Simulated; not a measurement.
**Bi_Al in AlN (P6_3mc), charge 0**

Wanted: the geometry of Bi_Al at charge 0 in AlN (P6_3mc), and the states that it brings. We take a cell of 72 host atoms with 1 Al taken out and 1 Bi put in.

Program: an electronic-structure code. Level of theory: plane-wave PAW DFT, r2SCAN and HSE06; relaxation and single points of a defect supercell. Results are calculated unless marked as measured.

## (1) The starting structure

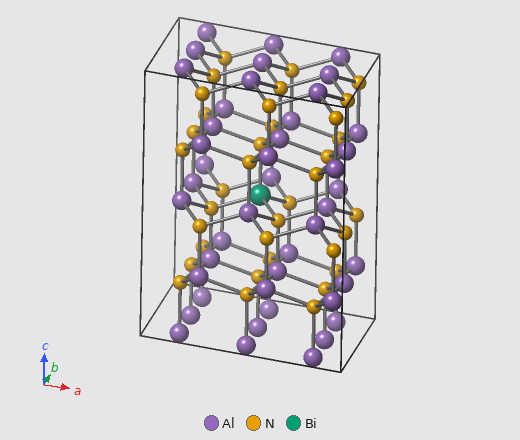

Start, viewed slightly off an axis; aluminium purple, nitrogen orange, bismuth teal. Some periodic images of atoms are drawn too.

The cell holds 72 atoms: 35 Al, 36 N and 1 Bi. Its edges and angles: a = 9.320 Å, b = 9.320 Å, c = 9.956 Å, α = 90.0°, β = 90.0°, γ = 120.0°. It derives from AlN (space group P6_3mc). Nearest the centre at fractional (0.444, 0.556, 0.500): Bi34 at 0.00 Å, N11 at 1.89 Å, N43 at 1.89 Å, N35 at 1.89 Å, N40 at 1.90 Å, Al9 at 3.07 Å, Al13 at 3.07 Å, Al41 at 3.07 Å.

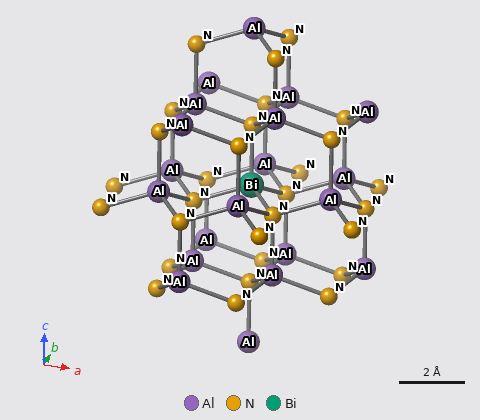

The atoms within 5 Å of the centre.

Structure file:

```xyz
72
Lattice="9.3196 0.0000 0.0000 -4.6598 8.0710 0.0000 0.0000 0.0000 9.9565" Properties=species:S:1:pos:R:3 pbc="T T T"
Al    1.5533    0.8968    2.4852
Al    0.0000    1.7936    4.9743
N     1.5533    0.8968    4.3848
N     0.0000    1.7936    1.8957
Al    1.5533    0.8968    7.4634
Al    0.0000    1.7936    9.9525
N     1.5533    0.8968    9.3631
N     0.0000    1.7936    6.8739
Al    0.0000    3.5871    2.4852
Al   -1.5533    4.4839    4.9743
N     0.0000    3.5871    4.3848
N    -1.5533    4.4839    1.8957
Al    0.0000    3.5871    7.4634
Al   -1.5533    4.4839    9.9525
N     0.0000    3.5871    9.3631
N    -1.5533    4.4839    6.8739
Al   -1.5533    6.2774    2.4852
Al   -3.1065    7.1742    4.9743
N    -1.5533    6.2774    4.3848
N    -3.1065    7.1742    1.8957
Al   -1.5533    6.2774    7.4634
Al   -3.1065    7.1742    9.9525
N    -1.5533    6.2774    9.3631
N    -3.1065    7.1742    6.8739
Al    4.6598    0.8968    2.4852
Al    3.1065    1.7936    4.9743
N     4.6598    0.8968    4.3848
N     3.1065    1.7936    1.8957
Al    4.6598    0.8968    7.4634
Al    3.1065    1.7936    9.9525
N     4.6598    0.8968    9.3631
N     3.1065    1.7936    6.8739
Al    3.1065    3.5871    2.4852
Bi    1.5533    4.4839    4.9743
N     3.1065    3.5871    4.3848
N     1.5533    4.4839    1.8957
Al    3.1065    3.5871    7.4634
Al    1.5533    4.4839    9.9525
N     3.1065    3.5871    9.3631
N     1.5533    4.4839    6.8739
Al    1.5533    6.2774    2.4852
Al    0.0000    7.1742    4.9743
N     1.5533    6.2774    4.3848
N     0.0000    7.1742    1.8957
Al    1.5533    6.2774    7.4634
Al    0.0000    7.1742    9.9525
N     1.5533    6.2774    9.3631
N     0.0000    7.1742    6.8739
Al    7.7663    0.8968    2.4852
Al    6.2130    1.7936    4.9743
N     7.7663    0.8968    4.3848
N     6.2130    1.7936    1.8957
Al    7.7663    0.8968    7.4634
Al    6.2130    1.7936    9.9525
N     7.7663    0.8968    9.3631
N     6.2130    1.7936    6.8739
Al    6.2130    3.5871    2.4852
Al    4.6598    4.4839    4.9743
N     6.2130    3.5871    4.3848
N     4.6598    4.4839    1.8957
Al    6.2130    3.5871    7.4634
Al    4.6598    4.4839    9.9525
N     6.2130    3.5871    9.3631
N     4.6598    4.4839    6.8739
Al    4.6598    6.2774    2.4852
Al    3.1065    7.1742    4.9743
N     4.6598    6.2774    4.3848
N     3.1065    7.1742    1.8957
Al    4.6598    6.2774    7.4634
Al    3.1065    7.1742    9.9525
N     4.6598    6.2774    9.3631
N     3.1065    7.1742    6.8739
```

Screening for the image-charge correction: ε∞ = (4.49, 4.49, 4.72), ε0 = (8.15, 8.15, 9.65), computed on the host (DFPT, PBEsol, on the r2SCAN cell), and a cell off the functional's own equilibrium shifts the ionic part.

The cell's shortest repeat is 9.3 Å.

## (2) Geometry, r2SCAN

Each atom starts 0.05 Å or so off its site in a random direction: a symmetric start keeps its symmetry, and would miss off-centre moves and Jahn–Teller distortions. Forces are taken at one point at (¼, ¼, ¼).

q0.relax/input.yaml reads:

```yaml
crystal:
  lattice:
    - [3.10652185, 3.0e-08, 0.0]
    - [-1.55326095, 2.69032682, 0.0]
    - [0.0, 0.0, 4.97823886]
  atoms:
    - { symbol: Al, position: [0.666667, 0.333333, 0.499203] }
    - { symbol: Al, position: [0.333333, 0.666667, 0.999203] }
    - { symbol: "N", position: [0.666667, 0.333333, 0.880797] }
    - { symbol: "N", position: [0.333333, 0.666667, 0.380797] }
  supercell: [3, 3, 2]
  defects: [{ substitution: { at: 33, symbol: Bi } }]
basis:
  ecutwfc: 500
  xc_grid: 2
hamiltonian:
  xc: r2scan
  pseudopotentials: { kind: paw, paw: { folder: soft_1 } }
kpoints:
  mp_grid: { grid: [1, 1, 1], shift: [0.25, 0.25, 0.25] }
scf:
  occupations: { method: fixed }
  max_iter: 60
output:
  forces: true
  charged_corrections:
    epsilon: [4.49, 4.49, 4.72]
    static_epsilon: [8.15, 8.15, 9.65]
    defect_position: [0.444444, 0.555556, 0.499602]
relax:
  f_tol: 0.02
  max_steps: 60
  random_displacement: { amplitude: 0.05, seed: 1999 }
checkpoint:
  write: "../q0.relax.run"
  compress: false
  write_wavefunctions: true
  write_every: 100000
```

Started as:

```
$ dft run input.yaml --threads 8 --pin off --max-ram 18841MiB --backend cpu --events-out ev --progress --plain --runs-dir out
```

Numbers of over 12 decimals in the logs are rounded to 6 here.

Log:

```text
[... repeated set-up lines and file paths are left out, and long positions are rounded to six places ...]
Engine: dft, aarch64-unknown-linux-gnu
Pseudopotentials: kind: paw
Pseudopotential: Al, paw, valence charge 3, recommended cutoff 500 eV (meta_gga), soft_1/Al.paw
Pseudopotential: N, paw, valence charge 5, recommended cutoff 500 eV (meta_gga), soft_1/N.paw
Pseudopotential: Bi, paw, valence charge 15, recommended cutoff 500 eV (meta_gga), soft_1/Bi.paw
Functional definition: r2SCAN
  parameter k0 = 0.174
  parameter k1 = 0.065
  parameter a1 = 4.9479
  exchange = r2scan_x(k0 = k0, k1 = k1, a1 = a1)
  correlation = r2scan_c
Crystal: 72 atoms, lattice volume = 748.907 Å³
Basis set: ecut = 500 eV, 18913 PW (Γ), exchange–correlation on 144×144×150 points (8 copies of the dense FFT grid, shifted against one another)
Bands: 222, of which v1, the nominal top of the filled ones, is band 150 counted from 1 (149 counted from 0)
Symmetry: 1 space group operations
k-points: 1
Non-local potential: Al, projectors of the file, l = 0: 2, l = 1: 2, l = 2: 1
Non-local potential: N, projectors of the file, l = 0: 2, l = 1: 2, l = 2: 1
Non-local potential: Bi, projectors of the file, l = 0: 2, l = 1: 2, l = 2: 2, l = 3: 1
PAW form: soft (Blöchl's): semilocal exchange-correlation on the pseudo side does not see the compensation charge
PAW frozen core: Al, regenerated for the run's functional (the file was generated under x = pbe(κ = 0.804, μ = 0.219515), c = pbe(β = 0.066725))
PAW frozen core: N, regenerated for the run's functional (the file was generated under x = pbe(κ = 0.804, μ = 0.219515), c = pbe(β = 0.066725))
PAW frozen core: Bi, regenerated for the run's functional (the file was generated under x = pbe(κ = 0.804, μ = 0.219515), c = pbe(β = 0.066725))
PAW one-centre angular grid: Al, 302 points (default); XC on 160 Gauss nodes
PAW one-centre angular grid: N, 302 points (default); XC on 160 Gauss nodes
PAW one-centre angular grid: Bi, 590 points (default); XC on 160 Gauss nodes
Initial density: superposition of atomic densities (chi_scale 0.1, normalization cell, long waves kept (reshape's long-wave potential 0.17 eV rms))
Initial wavefunctions: pseudopotential atomic-orbital guess
Functional: x = r2scan, c = r2scan; τ floored in thin density (d = 2e-4 eV/Å³)
SCF iter   1: F=—  HF=-45319.697146 eV  |F-HF|=—  |Δ(HF+E_count)|=         —  Δρ=1.36e-1  dr2=1.69e2  dr2_τ=2.01e1  ethr=3.10e-3  ⟨swp⟩=5.0  Hψ=754  notcnv=0  defer=68
preconditioner: auto → Resta (q_TF=auto, 2.342 Å⁻¹)  ε∞=3.3  [insulator: Δε(μ)=1.696 eV  Ē_g=15.277 eV  n_scr=162 (ndim 8)  ℏωp=23.1 eV  f_vac=0.000  ε∞_Penn≈3.3]
SCF iter   2: F=—  HF=-45277.929323 eV  |F-HF|=—  |Δ(HF+E_count)|=    4.18e1  Δρ=4.66e-2  dr2=1.11e1  dr2_τ=3.80e0  ethr=3.10e-3  ⟨swp⟩=4.0  Hψ=499  notcnv=0  defer=67
SCF iter   3: F=—  HF=-45281.745296 eV  |F-HF|=—  |Δ(HF+E_count)|=    3.82e0  Δρ=2.40e-2  dr2=2.79e0  dr2_τ=1.50e-1  ethr=3.10e-3  ⟨swp⟩=3.0  Hψ=268  notcnv=0  defer=68
SCF iter   4: F=—  HF=-45282.059165 eV  |F-HF|=—  |Δ(HF+E_count)|=   3.14e-1  Δρ=2.69e-3  dr2=4.74e-2  dr2_τ=5.62e-3  ethr=9.31e-4  ⟨swp⟩=3.0  Hψ=310  notcnv=0  defer=69
SCF iter   5: F=—  HF=-45282.054961 eV  |F-HF|=—  |Δ(HF+E_count)|=   4.20e-3  Δρ=1.11e-3  dr2=1.04e-2  dr2_τ=1.42e-3  ethr=1.58e-5  ⟨swp⟩=3.0  Hψ=379  notcnv=0  defer=70
SCF iter   6: F=—  HF=-45282.053496 eV  |F-HF|=—  |Δ(HF+E_count)|=   1.46e-3  Δρ=2.52e-4  dr2=5.65e-4  dr2_τ=3.03e-5  ethr=3.45e-6  ⟨swp⟩=3.0  Hψ=305  notcnv=0  defer=70
SCF iter   7: F=—  HF=-45282.053020 eV  |F-HF|=—  |Δ(HF+E_count)|=   4.76e-4  Δρ=7.97e-5  dr2=4.76e-5  dr2_τ=6.68e-6  ethr=1.88e-7  ⟨swp⟩=2.0  Hψ=300  notcnv=0  defer=70
SCF iter   8: F=-45282.053013 eV  HF=-45282.053015 eV  |F-HF|=1.95e-6  |Δ(HF+E_count)|=   5.69e-6  Δρ=2.80e-5  dr2=5.68e-6  dr2_τ=5.25e-7  ethr=3.33e-9  ⟨swp⟩=5.0  Hψ=675  notcnv=0
SCF 1 converged in 8 iterations: F = -45282.053013 eV  dr2 = 5.68e-6
  greatest PAW one-centre occupation: 0.989 electrons in one spin orbital (limit 2), on the Bi atom at site 33 (counted from 0), in its partial waves of l = 2
relax step   1: F+E_penalty+E_count = -45282.05301258 eV  Δ(F+E_penalty+E_count) = +0.000e0 eV  max|allowed force component| = 1.106e1 eV/Å  Δτ_max = 0.0000 Å  (8 SCF iters, dr2 threshold 1.00e-5 eV, accepted)
[... the SCF cycles and remarks between the steps are left out from here to the last step ...]
relax step   2: F+E_penalty+E_count = -45288.73174476 eV  Δ(F+E_penalty+E_count) = -6.679e0 eV  max|allowed force component| = 4.886e0 eV/Å  Δτ_max = 0.1948 Å  (6 SCF iters, dr2 threshold 1.00e-4 eV, accepted)
relax step   3: F+E_penalty+E_count = -45291.21741844 eV  Δ(F+E_penalty+E_count) = -2.486e0 eV  max|allowed force component| = 7.827e-1 eV/Å  Δτ_max = 0.1996 Å  (6 SCF iters, dr2 threshold 1.00e-4 eV, accepted)
relax step   4: F+E_penalty+E_count = -45291.40446573 eV  Δ(F+E_penalty+E_count) = -1.870e-1 eV  max|allowed force component| = 4.583e-1 eV/Å  Δτ_max = 0.2000 Å  (6 SCF iters, dr2 threshold 3.83e-5 eV, accepted)
relax step   5: F+E_penalty+E_count = -45291.43373515 eV  Δ(F+E_penalty+E_count) = -2.927e-2 eV  max|allowed force component| = 5.144e-1 eV/Å  Δτ_max = 0.1283 Å  (6 SCF iters, dr2 threshold 1.31e-5 eV, accepted)
relax step   6: F+E_penalty+E_count = -45291.45865351 eV  Δ(F+E_penalty+E_count) = -2.492e-2 eV  max|allowed force component| = 1.507e-1 eV/Å  Δτ_max = 0.0332 Å  (5 SCF iters, dr2 threshold 9.07e-5 eV, accepted)
relax step   7: F+E_penalty+E_count = -45291.46110423 eV  Δ(F+E_penalty+E_count) = -2.451e-3 eV  max|allowed force component| = 4.829e-2 eV/Å  Δτ_max = 0.0199 Å  (6 SCF iters, dr2 threshold 1.95e-6 eV, accepted)
relax step   8: F+E_penalty+E_count = -45291.46104250 eV  Δ(F+E_penalty+E_count) = +6.172e-5 eV  max|allowed force component| = 4.639e-2 eV/Å  Δτ_max = 0.0144 Å  (6 SCF iters, rejected (line search))
relax step   9: F+E_penalty+E_count = -45291.46110427 eV  Δ(F+E_penalty+E_count) = -4.222e-8 eV  max|allowed force component| = 4.831e-2 eV/Å  Δτ_max = 0.0000 Å  (6 SCF iters, accepted)
relax step  10: F+E_penalty+E_count = -45291.46104705 eV  Δ(F+E_penalty+E_count) = +5.722e-5 eV  max|allowed force component| = 4.631e-2 eV/Å  Δτ_max = 0.0144 Å  (6 SCF iters, rejected (line search))
SCF iter   1: F=—  HF=-45291.462210 eV  |F-HF|=—  |Δ(HF+E_count)|=         —  Δρ=3.25e-4  dr2=9.56e-4  dr2_τ=3.44e-3  ethr=3.15e-6  ⟨swp⟩=5.0  Hψ=430  notcnv=0  defer=70
SCF iter   2: F=—  HF=-45291.462264 eV  |F-HF|=—  |Δ(HF+E_count)|=   5.38e-5  Δρ=1.77e-4  dr2=2.42e-4  dr2_τ=6.00e-6  ethr=3.19e-7  ⟨swp⟩=2.0  Hψ=382  notcnv=0  defer=69
SCF iter   3: F=—  HF=-45291.462209 eV  |F-HF|=—  |Δ(HF+E_count)|=   5.41e-5  Δρ=8.02e-5  dr2=5.61e-5  dr2_τ=7.46e-6  ethr=8.07e-8  ⟨swp⟩=2.0  Hψ=281  notcnv=0  defer=64
SCF iter   4: F=—  HF=-45291.461671 eV  |F-HF|=—  |Δ(HF+E_count)|=   5.39e-4  Δρ=2.23e-5  dr2=2.15e-6  dr2_τ=2.71e-7  ethr=1.87e-8  ⟨swp⟩=2.0  Hψ=308  notcnv=0  defer=64
SCF iter   5: F=—  HF=-45291.461671 eV  |F-HF|=—  |Δ(HF+E_count)|=   7.12e-7  Δρ=8.74e-6  dr2=3.71e-7  dr2_τ=2.89e-8  ethr=7.16e-10  ⟨swp⟩=2.0  Hψ=308  notcnv=0  defer=64
SCF iter   6: F=-45291.461672 eV  HF=-45291.461672 eV  |F-HF|=4.24e-9  |Δ(HF+E_count)|=   1.97e-7  Δρ=1.32e-6  dr2=1.23e-8  dr2_τ=1.04e-9  ethr=3.33e-11  ⟨swp⟩=4.0  Hψ=635  notcnv=0
SCF 11 converged in 6 iterations: F = -45291.461672 eV  dr2 = 1.23e-8
relax step  11: F+E_penalty+E_count = -45291.46167167 eV  Δ(F+E_penalty+E_count) = -5.674e-4 eV  max|allowed force component| = 3.245e-3 eV/Å  Δτ_max = 0.0070 Å  (6 SCF iters, accepted)
NSCF: frozen V_eff on 1 k-points
the band table was solved once a step of the walk had ended and its energy, with any forces and stress, was formed, with the checks that follow a solve (1218 applications of the Hamiltonian). They found nothing against the state; [...]
iter 1 solved again at ethr=4.13e-12 eV; its pass at ethr=3.10e-3 eV (dr2=1.24e-8 eV) is discarded
SCF iter   1: F=—  HF=-45291.461672 eV  |F-HF|=—  |Δ(HF+E_count)|=         —  Δρ=1.32e-6  dr2=1.23e-8  dr2_τ=1.04e-9  ethr=4.13e-12  ⟨swp⟩=1.0  Hψ=619  notcnv=0
SCF iter   2: F=-45291.461672 eV  HF=-45291.461672 eV  |F-HF|=1.23e-9  |Δ(HF+E_count)|=  3.64e-11  Δρ=5.69e-7  dr2=1.68e-9  dr2_τ=2.53e-10  ethr=4.10e-12  ⟨swp⟩=3.0  Hψ=526  notcnv=0
SCF 12 converged in 2 iterations: F = -45291.461672 eV  dr2 = 1.68e-9
NSCF: frozen V_eff on 1 k-points
the band table was solved once a step of the walk had ended and its energy, with any forces and stress, was formed, with the checks that follow a solve (793 applications of the Hamiltonian). They found nothing against the state; [...]
SCF converged after 2 iterations
Free energy (F): -45291.461672 eV
Harris-Foulkes:  -45291.461672 eV  (|F-HF|=1.23e-9)
Internal energy: -45291.461672 eV  (E = F + TS)
E sigma→0 (E₀):  -45291.461672 eV
Fermi energy:    9.229751 eV
--- Per-component energies (eV) ---
  E_band       = 374.772127
  E_kinetic    = 5930.811953
  E_local      = -9072.420459  (includes V_loc(G=0)·N_el)
  E_nonlocal   = 1975.747810
  E_hartree    = 3428.655474
  E_xc         = -3581.019450
  E_vxc        = -4365.634195  (∫ρ·V_xc dr)
  E_paw        = -31993.148569  (= ΣΔE_a)
  E_vpaw       = -1185.624679  (= ΣTr[D̂ρ^β])
  E_aug_tail   = 0.000450  (compensation charges beyond the density's cutoff)
  E_vtau       = 234.580307  (kinetic-family band-sum trace: ∫τ·v_τ [+ j·A + Jᵃ·Aᵃ] dr)
  E_ewald      = -11977.796127
  E_core_change = -2.292755  (= ΣΔE_core)
  E_smearing   = -0.000000  (= −TS)
  E_closure    = -0.000000  (closes the sum)
  Σ components = -45291.461672   (vs F -45291.461672, Δ=0.00e0)
--- Forces (eV/Å), atoms counted from 1 ---
  atom   1  Al     0.00115828     0.00000117    -0.00006079
  atom   2  Al     0.00012747     0.00043025     0.00079573
  [... 6 atoms left out ...]
  atom   9  Al     0.00185255     0.00115129     0.00054347
  [... 1 atom left out ...]
  atom  11  N      0.00138570     0.00296672     0.00105291
  [... 1 atom left out ...]
  atom  13  Al    -0.00218299    -0.00045121     0.00184780
  [... 19 atoms left out ...]
  atom  33  Al     0.00013698     0.00030000     0.00062584
  atom  34  Bi    -0.00210809     0.00149824     0.00004511
  atom  35  N      0.00069489    -0.00058543    -0.00349579
  [... 4 atoms left out ...]
  atom  40  N     -0.00175027     0.00111566    -0.00009470
  atom  41  Al    -0.00011817    -0.00268037     0.00066501
  [... 1 atom left out ...]
  atom  43  N     -0.00182836    -0.00207028     0.00129760
  [... 1 atom left out ...]
  atom  45  Al    -0.00041848     0.00208366     0.00213557
  [... 27 atoms left out ...]
  max |Σ_I F_I| component: 1.73e-2 eV/Å
--- Band table (eV) ---
  k-point 0: bands = ["-14.7315", "-14.7268", "-14.6435", "-14.6107", [... 214 left out ...] "18.2650", "18.3857", "18.4685", "18.6119"]
--- Relaxed structure (11 steps of the walk, 9 accepted, 0 SCFs on fresh bases) ---
  F+E_penalty+E_count = -45291.46167167 eV   max|allowed force component| = 3.245e-3 eV/Å
  atoms:
    - { symbol: Al, position: [0.221468, 0.109843, 0.249102] }
    - { symbol: Al, position: [0.106155, 0.218362, 0.497832] }
    [... 6 atoms left out ...]
    - { symbol: Al, position: [0.218577, 0.442343, 0.236309] }
    [... 1 atom left out ...]
    - { symbol: N, position: [0.192530, 0.429476, 0.423551] }
    [... 1 atom left out ...]
    - { symbol: Al, position: [0.214996, 0.440584, 0.763488] }
    [... 19 atoms left out ...]
    - { symbol: Al, position: [0.556763, 0.442430, 0.236435] }
    - { symbol: Bi, position: [0.443612, 0.555425, 0.509490] }
    - { symbol: N, position: [0.568946, 0.430312, 0.423836] }
    [... 4 atoms left out ...]
    - { symbol: N, position: [0.444117, 0.555085, 0.755532] }
    - { symbol: Al, position: [0.556858, 0.780604, 0.236326] }
    [... 1 atom left out ...]
    - { symbol: N, position: [0.569678, 0.806508, 0.423595] }
    [... 1 atom left out ...]
    - { symbol: Al, position: [0.558611, 0.784218, 0.763482] }
    [... 27 atoms left out ...]
```

Run time: 64 s. Hardware: 8 threads of Arm Neoverse V2, shared host; peak memory 1.7 GiB.

Step by step:

| step | energy less that of the first step (eV) | largest force component (eV/Å) |
| --- | --- | --- |
| 1 | 0.0000 | 11.0589 |
| 2 | -6.6787 | 4.8861 |
| 3 | -9.1644 | 0.7827 |
| 4 | -9.3515 | 0.4583 |
| 5 | -9.3807 | 0.5144 |
| 6 | -9.4056 | 0.1507 |
| 7 | -9.4081 | 0.0483 |
| 8 | -9.4080 | 0.0464 |
| 9 | -9.4081 | 0.0483 |
| 10 | -9.4080 | 0.0463 |
| 11 | -9.4087 | 0.0032 |

Relaxation steps 8, 10 were tried and not accepted.

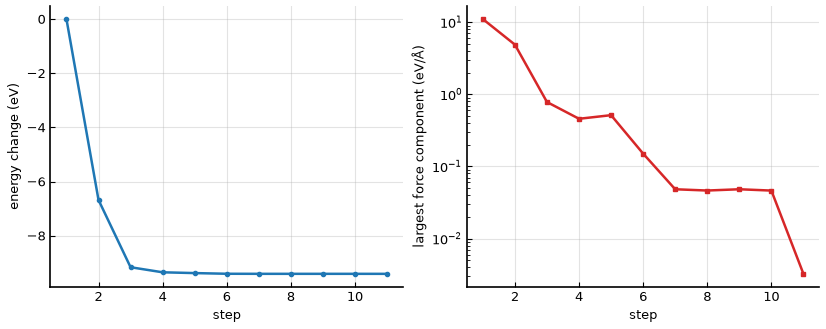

Energy and largest force along the relaxation.

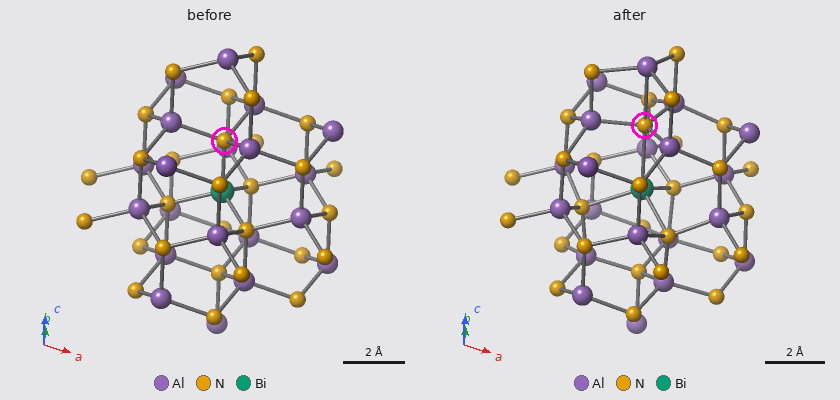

Before and after: the atoms that start within 5 Å of the centre. N40, which moves most, is ringed if it is among them.

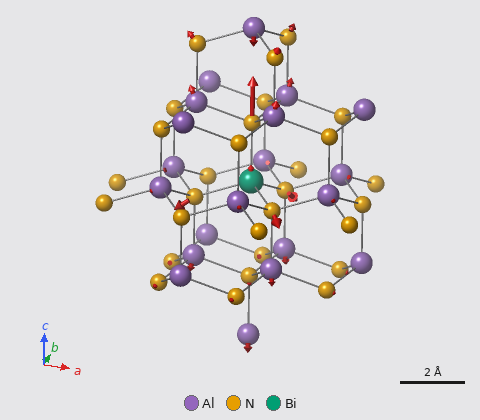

Displacements in the relaxation from the typed sites near the centre, exaggerated, the mean shift taken out; the longest in the cell stands for 0.65 Å.

The atoms that moved most (Å, from the sites as typed, ahead of the random displacement, the mean shift of all atoms taken out):

| atom | dx | dy | dz | length |
| --- | --- | --- | --- | --- |
| N40 | 0.001 | -0.001 | 0.651 | 0.651 |
| N11 | -0.205 | -0.118 | -0.165 | 0.288 |
| N43 | 0.000 | 0.235 | -0.165 | 0.287 |
| N35 | 0.192 | -0.111 | -0.162 | 0.275 |
| Al38 | 0.000 | 0.000 | -0.162 | 0.162 |
| Al13 | -0.048 | -0.028 | 0.141 | 0.151 |
| Al45 | 0.000 | 0.055 | 0.141 | 0.151 |
| Al37 | 0.046 | -0.027 | 0.140 | 0.150 |

The largest force component ends at 0.0032 eV/Å, within the tolerance of 0.02 eV/Å. The energy fell by 9.41 eV, counted from the randomly displaced start.

Neighbours of Bi34 at the end:

| atom | distance (Å) |
| --- | --- |
| N35 | 2.194 |
| N43 | 2.200 |
| N11 | 2.200 |
| N40 | 2.450 |
| Al13 | 3.131 |
| Al45 | 3.131 |
| Al37 | 3.134 |
| Al10 | 3.142 |
| Al42 | 3.143 |
| Al2 | 3.145 |
| Al66 | 3.147 |
| Al26 | 3.148 |
| Al58 | 3.149 |

(Continued in part 2 of 2.)

[Logs are printed without paths, hosts, clocks, repeated set-up lines and the standing remarks that a program may print on its own settings, such as how far it seeks lower states.]

[Hosts, paths, dates, database ids (printed as entryN), source tags and the programs' standing remarks are cut or masked in the printed files.]

[A defect's name tells the site on which it was built; relaxed atoms can leave that site.]

[For some hosts the program warned that the k-mesh of the response run may be too coarse for force constants and the static dielectric constant; such warnings are not shown here.]
